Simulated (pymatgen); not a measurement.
# One pattern, four candidates

The powder pattern below belongs to one of these crystals of the rock salt type: PbS (a = 5.94 Å), MgO (a = 4.21 Å), NaF (a = 4.63 Å) or KF (a = 5.35 Å). It was simulated for Cu Kα₁ radiation (1.5406 Å). Which one?

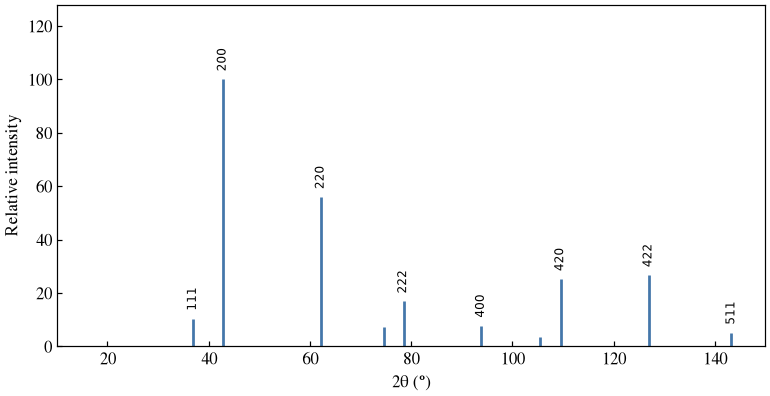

**Answer.** (220) stands at 2θ = 62.22°, so d = 1.5406 / (2 sin 31.110°) = 1.491 Å and a = d√8 = 4.22 Å. That is MgO.

Run time: 2.6 s on 1 thread of Arm Neoverse N1, shared host (pymatgen, X-ray powder pattern, MgO).
